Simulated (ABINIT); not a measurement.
Si: single-point calculation

The run: single-point calculation of Si (P-1, 2 atoms in the cell). Method and program: Kohn-Sham DFT of a periodic cell, PBE, JTH PAW PBE v2.0, no spin polarisation (ABINIT 10.8.3).

The structure derives from a Materials Project entry.

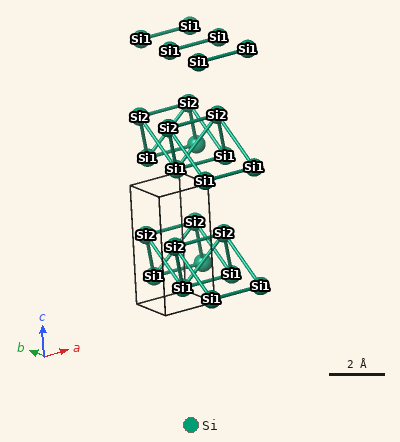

Fig. 1: The structure (ball-and-stick view of the cell of the calculation, set on other vectors, repeated 2 × 2 × 2, seen slightly off an axis; atoms are numbered from 1 in the order of the input). Near neighbours in the crystal (not all of them lie inside the picture): Si has 5 Si at 2.26 to 2.51 Å.

## Results in brief

```csv
quantity,value
outcome,converged
space group (tolerance 0.01 Å),P-1 (2)
electrons treated,8
free energy,−215.4140 eV
Fermi energy,10.244 eV
gap on the k-point mesh,none (metallic)
pressure,20.45 GPa
largest force (length of the vector),2.253 eV/Å
hardware,"1 thread of Arm Neoverse V2, 24 GiB of memory available, shared host"
wall time,23 s
peak memory,0.13 GiB
```

## Input file
```
# Pseudopotentials
pp_dirpath "./"
pseudos "Si.GGA_PBE-JTH.xml"

# Structure
structure "poscar:POSCAR"
natom 2
chkprim 0
chksymtnons 0
tolsym 1.0e-6

# Plane-wave basis
ecut 15.0
pawecutdg 30.0
pawxcdev 0

# k points
kptopt 1
ngkpt 10 13 6
nshiftk 1
shiftk 0.0 0.0 0.0

# Exchange and correlation
ixc 11

# Bands and occupations
nband 8
occopt 3
tsmear 0.00183747

# SCF cycle
nstep 100
tolvrs 1.0e-9

# Output
iomode 3
prtwf 0
prtden 0
prteig 0
prtebands 0
enunit 1
```

## File POSCAR
```
Si
1.0
    0.3256475900     -0.2218505600      2.7518787500
    1.1347548300     -1.8110954600     -1.0386248400
    2.5953610800      3.8442453100      0.1278990500
Si
2
Direct
    0.0375419000      0.9630044000      0.0359764900  Si
    0.4624581000      0.0369956000      0.4640235100  Si
```

Launched with:
```bash
abinit run.abi > log 2>&1
```

## What the program printed
```
.Version 10.8.3 of ABINIT
 Symmetries : space group P-1 (#  2); Bravais aP (primitive triclinic)
================================================================================
 Values of the parameters that define the memory need of the present run
     intxc =       0    ionmov =       0      iscf =      17    lmnmax =       8
     lnmax =       4     mgfft =      32  mpssoang =       2    mqgrid =    3001
     natom =       2  nloc_mem =       2    nspden =       1   nspinor =       1
    nsppol =       1      nsym =       2    n1xccc =       1    ntypat =       1
    occopt =       3   xclevel =       2
       mpw =         517          nfft =       10240          nkpt =         392
 PAW method is used; the additional fine FFT grid is defined by:
   mgfftf=        45    nfftf =     29160
================================================================================
================================================================================

--------------------------------------------------------------------------------
------------- Echo of variables that govern the present computation ------------
--------------------------------------------------------------------------------
 -outvars: echo values of preprocessed input variables --------
            acell      1.0000000000E+00  1.0000000000E+00  1.0000000000E+00 Bohr
              amu      2.80855000E+01
          chkprim           0
      chksymtnons           0
             ecut      1.50000000E+01 Hartree
           enunit           1
                       outvar_i_n : Printing only first  50 k-points.
              ixc          11
                       outvar_i_n : Printing only first  50 k-points.
         kptrlatt       10    0    0      0   13    0      0    0    6
          kptrlen      5.25333690E+01
            natom           2
            nband           8
            ngfft          20      16      32
          ngfftdg          27      24      45
             nkpt         392
            nstep         100
             nsym           2
           ntypat           1
                       prtocc : prtvol=0, do not print more k-points.
           occopt           3
        pawecutdg      3.00000000E+01 Hartree
         pawxcdev           0
           prtden           0
        prtebands           0
           prteig           0
            prtwf           0
            rprim      6.1538475866E-01 -4.1923679928E-01  5.2002971692E+00
                       2.1443758488E+00 -3.4224744073E+00 -1.9627164952E+00
                       4.9045216390E+00  7.2645707967E+00  2.4169417626E-01
          spgroup           2
           tolsym      1.00000000E-06
           tolvrs      1.00000000E-09
           tsmear      1.83747000E-03 Hartree
            typat      1  1
           useylm           1
                       outvars : Printing only first  50 k-points.
           xangst      1.1983713054E+00 -1.6141191354E+00 -8.9228817513E-01
                       1.3968878596E+00  1.6142210504E+00  1.2935522351E+00
            xcart      2.2645935644E+00 -3.0502431005E+00 -1.6861802764E+00
                       2.6397354832E+00  3.0504356919E+00  2.4444594540E+00
             xred      3.7541900000E-02  9.6300440000E-01  3.5976490000E-02
                       4.6245810000E-01  3.6995600000E-02  4.6402351000E-01
            znucl       14.00000

================================================================================

 chkinp: Checking input parameters for consistency.

================================================================================
== DATASET  1 ==================================================================

--- !DatasetInfo
iteration_state: {dtset: 1, }
dimensions: {natom: 2, nkpt: 392, mband: 8, nsppol: 1, nspinor: 1, nspden: 1, mpw: 517, }
cutoff_energies: {ecut:  15.0, pawecutdg:  30.0, }
electrons: {nelect:   8.00000000E+00, charge:   0.00000000E+00, occopt:   3.00000000E+00, tsmear:   1.83747000E-03, }
meta: {optdriver: 0, ionmov: 0, optcell: 0, iscf: 17, paral_kgb: 0, }
...

 Exchange-correlation functional for the present dataset will be:
  GGA: Perdew-Burke-Ernzerhof functional - ixc=11
  J.P.Perdew, K.Burke, M.Ernzerhof, PRL 77, 3865 (1996)

 Real(R)+Recip(G) space primitive vectors, cartesian coordinates (Bohr,Bohr^-1):
 R(1)=  0.6153848 -0.4192368  5.2002972  G(1)=  0.0742795 -0.0561031  0.1789838
 R(2)=  2.1443758 -3.4224744 -1.9627165  G(2)=  0.2094878 -0.1402304 -0.0360951
 R(3)=  4.9045216  7.2645708  0.2416942  G(3)=  0.1029803  0.0683515 -0.0066760
 Unit cell volume ucvol=  1.8081841E+02 bohr^3
 Angles (23,13,12)=  1.12110150E+02  8.84705595E+01  1.08415849E+02 degrees

 Coarse grid specifications (used for wave-functions):

 getcut: wavevector=  0.0000  0.0000  0.0000  ngfft=  20  16  32
         ecut(hartree)=     15.000   => boxcut(ratio)=   2.04383

 Fine grid specifications (used for densities):

 getcut: wavevector=  0.0000  0.0000  0.0000  ngfft=  27  24  45
         ecut(hartree)=     30.000   => boxcut(ratio)=   2.00947

--- Pseudopotential description ------------------------------------------------
- pspini: atom type   1  psp file is ./Si.GGA_PBE-JTH.xml
 Pseudopotential format is: paw10
 basis_size (lnmax)=  4 (lmn_size=  8), orbitals=   0   0   1   1
 Spheres core radius: rc_sph= 1.90944987
 Shapefunction is BESSEL type: shapef(r,l)=aa(1,l)*jl(q(1,l)*r)+aa(2,l)*jl(q(2,l)*r)
 Radius for shape functions =  1.60149249
 Compensation charge density is not taken into account in XC energy/potential

   7.57164669E+01                                ecore*ucvol(ha*bohr**3)
--------------------------------------------------------------------------------

================================================================================

--- !BeginCycle
iteration_state: {dtset: 1, }
solver: {iscf: 17, nstep: 100, nline: 4, wfoptalg: 10, }
tolerances: {tolvrs: 1.00E-09, }
...

     iter   Etot(hartree)      deltaE(h)  residm     nres2
 ETOT  1  -7.8744723641952    -7.874E+00 5.527E-01 1.059E+00
 ETOT  2  -7.9169718107295    -4.250E-02 5.005E-02 1.414E-01
 ETOT  3  -7.9163704676895     6.013E-04 1.809E-02 2.523E-02
 ETOT  4  -7.9163259048826     4.456E-05 1.651E-02 2.041E-04
 ETOT  5  -7.9163190296410     6.875E-06 9.560E-04 1.199E-05
 ETOT  6  -7.9163192710336    -2.414E-07 8.906E-04 3.399E-07
 ETOT  7  -7.9163192587392     1.229E-08 6.968E-04 2.517E-08
 ETOT  8  -7.9163192583806     3.587E-10 3.221E-04 6.485E-10

 At SCF step    8       nres2   =  6.49E-10 < tolvrs=  1.00E-09 =>converged.

 Cartesian components of stress tensor (hartree/bohr^3)
  sigma(1 1)= -6.85391959E-04  sigma(3 2)= -2.72733545E-04
  sigma(2 2)= -9.38469778E-04  sigma(3 1)= -8.35673095E-05
  sigma(3 3)= -4.61683967E-04  sigma(2 1)=  6.16850808E-05

--- !ResultsGS
iteration_state: {dtset: 1, }
comment   : Summary of ground state results
lattice_vectors:
- [  0.6153848,  -0.4192368,   5.2002972, ]
- [  2.1443758,  -3.4224744,  -1.9627165, ]
- [  4.9045216,   7.2645708,   0.2416942, ]
lattice_lengths: [   5.25334,    4.49043,    8.76851, ]
lattice_angles: [112.110,  88.471, 108.416, ] # degrees, (23, 13, 12)
lattice_volume:   1.8081841E+02
convergence: {deltae:  3.587E-10, res2:  6.485E-10, residm:  3.221E-04, diffor: null, }
etotal    :  -7.91631926E+00
entropy   :   0.00000000E+00
fermie    :   3.76445778E-01
cartesian_stress_tensor: # hartree/bohr^3
- [ -6.85391959E-04,   6.16850808E-05,  -8.35673095E-05, ]
- [  6.16850808E-05,  -9.38469778E-04,  -2.72733545E-04, ]
- [ -8.35673095E-05,  -2.72733545E-04,  -4.61683967E-04, ]
pressure_GPa:   2.0453E+01
xred      :
- [  3.7542E-02,   9.6300E-01,   3.5976E-02, Si]
- [  4.6246E-01,   3.6996E-02,   4.6402E-01, Si]
cartesian_forces: # hartree/bohr
- [ -3.49412679E-02,  -2.45111696E-02,  -9.93782920E-03, ]
- [  3.49412679E-02,   2.45111696E-02,   9.93782920E-03, ]
force_length_stats: {min:   4.38229402E-02, max:   4.38229402E-02, mean:   4.38229402E-02, }
...

 Integrated electronic density in atomic spheres:
 ------------------------------------------------
 Atom  Sphere_radius  Integrated_density
    1        1.90945          1.57649325
    2        1.90945          1.58311155

================================================================================

 ----iterations are completed or convergence reached----

 Mean square residual over all n,k,spin=   50.068E-08; max=  32.207E-05
 reduced coordinates (array xred) for    2 atoms
       0.037541900000      0.963004400000      0.035976490000
       0.462458100000      0.036995600000      0.464023510000
 rms dE/dt=  2.0701E-01; max dE/dt=  3.5184E-01; dE/dt below (all hartree)
    1       0.062906004478     -0.028466780830      0.351835246836
    2      -0.062906004478      0.028466780830     -0.351835246836

 cartesian coordinates (angstrom) at end:
    1      1.19837130541128    -1.61411913538573    -0.89228817513134
    2      1.39688785958872     1.61422105038573     1.29355223513134

 cartesian forces (hartree/bohr) at end:
    1     -0.03494126792330    -0.02451116958626    -0.00993782919553
    2      0.03494126792330     0.02451116958626     0.00993782919553
 frms,max,avg= 2.5301186E-02 3.4941268E-02   0.000E+00  0.000E+00  0.000E+00 h/b

 cartesian forces (eV/Angstrom) at end:
    1     -1.79675223807871    -1.26041501724330    -0.51102372380737
    2      1.79675223807871     1.26041501724330     0.51102372380737
 frms,max,avg= 1.3010393E+00 1.7967522E+00   0.000E+00  0.000E+00  0.000E+00 e/A
 length scales=  1.000000000000  1.000000000000  1.000000000000 bohr
              =  0.529177210544  0.529177210544  0.529177210544 angstroms
 Fermi (or HOMO) energy (eV) =  10.24361   Average Vxc (eV)= -11.54182
 Eigenvalues (   eV  ) for nkpt= 392  k points:
 kpt#   1, nband=  8, wtk=  0.00128, kpt=  0.0000  0.0000  0.0000 (reduced coord)
  -5.18427    2.82564    3.33387   14.00831   15.60301   19.53600   20.04592   21.13382
 prteigrs : prtvol=0 or 1, do not print more k-points.

--- !EnergyTerms
iteration_state     : {dtset: 1, }
comment             : Components of total free energy in Hartree
kinetic             :  3.27038799327943E+00
hartree             :  1.63870488947618E-01
xc                  : -4.90641846873110E+00
Ewald energy        : -1.00721692886271E+01
psp_core            :  4.18743128553546E-01
local_psp           : -5.02463633146209E-01
PAW spherical_terms :  3.71203762292463E+00
internal            : -7.91601215679922E+00
'-kT*entropy'       : -2.96652057653016E-04
total_energy        : -7.91630880885687E+00
total_energy_eV     : -2.15413736640266E+02
...

--- !EnergyTermsDC
iteration_state     : {dtset: 1, }
comment             : '"Double-counting" decomposition of free energy'
band_energy         :  1.23029892319837E+00
Ewald energy        : -1.00721692886271E+01
psp_core            :  4.18743128553546E-01
xc_dc               : -1.49327806400017E+00
PAW spherical_terms :  2.00038269455248E+00
internal            : -7.91602260632291E+00
'-kT*entropy'       : -2.96652057653016E-04
total_energy_dc     : -7.91631925838056E+00
total_energy_dc_eV  : -2.15414020986291E+02
...

--- !EnergyTermsWithPAWCore
iteration_state     : {dtset: 1, }
comment             : 'Components of total free energy, including PAW core contributions'
Total energy        : -5.80014632009003E+02
Total energy DC     : -5.80014642458527E+02
Total energy (eV)   : -1.57830021799175E+04
Total energy DC (eV): -1.57830024642635E+04
...

 Cartesian components of stress tensor (hartree/bohr^3)
  sigma(1 1)= -6.85391959E-04  sigma(3 2)= -2.72733545E-04
  sigma(2 2)= -9.38469778E-04  sigma(3 1)= -8.35673095E-05
  sigma(3 3)= -4.61683967E-04  sigma(2 1)=  6.16850808E-05

-Cartesian components of stress tensor (GPa)         [Pressure=  2.0453E+01 GPa]
- sigma(1 1)= -2.01649276E+01  sigma(3 2)= -8.02409792E+00
- sigma(2 2)= -2.76107341E+01  sigma(3 1)= -2.45863513E+00
- sigma(3 3)= -1.35832113E+01  sigma(2 1)=  1.81483773E+00

== END DATASET(S) ==============================================================
================================================================================

 -outvars: echo values of variables after computation  --------
            acell      1.0000000000E+00  1.0000000000E+00  1.0000000000E+00 Bohr
           etotal     -7.9163192584E+00
            fcart     -3.4941267923E-02 -2.4511169586E-02 -9.9378291955E-03
                       3.4941267923E-02  2.4511169586E-02  9.9378291955E-03
            rprim      6.1538475866E-01 -4.1923679928E-01  5.2002971692E+00
                       2.1443758488E+00 -3.4224744073E+00 -1.9627164952E+00
                       4.9045216390E+00  7.2645707967E+00  2.4169417626E-01
           strten     -6.8539195884E-04 -9.3846977849E-04 -4.6168396696E-04
                      -2.7273354469E-04 -8.3567309524E-05  6.1685080813E-05
           xangst      1.1983713054E+00 -1.6141191354E+00 -8.9228817513E-01
                       1.3968878596E+00  1.6142210504E+00  1.2935522351E+00
             xred      3.7541900000E-02  9.6300440000E-01  3.5976490000E-02
                       4.6245810000E-01  3.6995600000E-02  4.6402351000E-01
 Calculation completed.
```

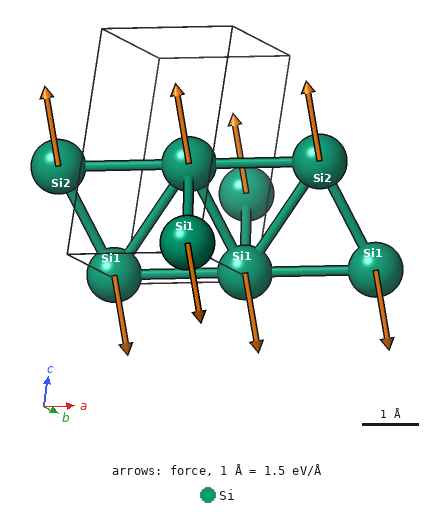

Fig. 2: Forces on the atoms as orange arrows (ball-and-stick view of the cell of the calculation, set on other vectors, seen at an oblique angle; bonded neighbours outside the cell are drawn too; atoms are numbered from 1 in the order of the input). The largest act on Si1, Si2 (2.25 eV/Å). The geometry is not a stationary point of this energy.
